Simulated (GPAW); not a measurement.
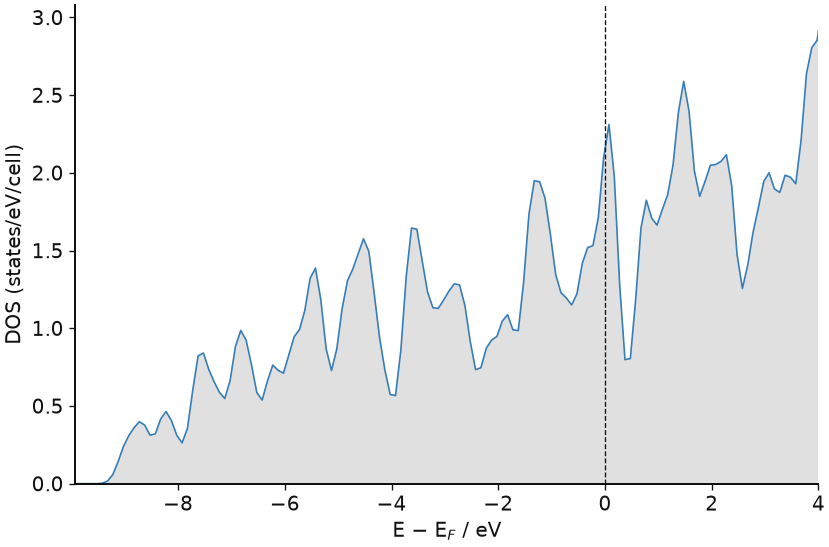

Density of states. Energies are counted from the Fermi level.

Calculation on a slab of In, 3 atoms in the cell, the (0 0 1) slab of In, cut from the database cell, not relaxed.

Level of theory: PBE, GPAW PAW data sets (gpaw-data 1.2.1), no spin polarisation, no spin-orbit coupling, 9×9×1 k mesh in the self-consistent step, Fermi-Dirac smearing of 0.05 eV; code GPAW 26.7.0.

### What is the density of states at the Fermi level?

It is a metal. The density of states at the Fermi level is about 1.9 per eV and cell (mean within 0.25 eV), or 0.64 per atom.

The density of states was taken on a 13×13×1 mesh with a broadening of 0.2 eV. Spin-orbit coupling is left out, which matters for In.

Timing: the GPAW run behind this (3 atoms in its input) took 9.7 min of wall time on one thread of Intel Xeon 6975P-C (Granite Rapids). The host was shared with other jobs.
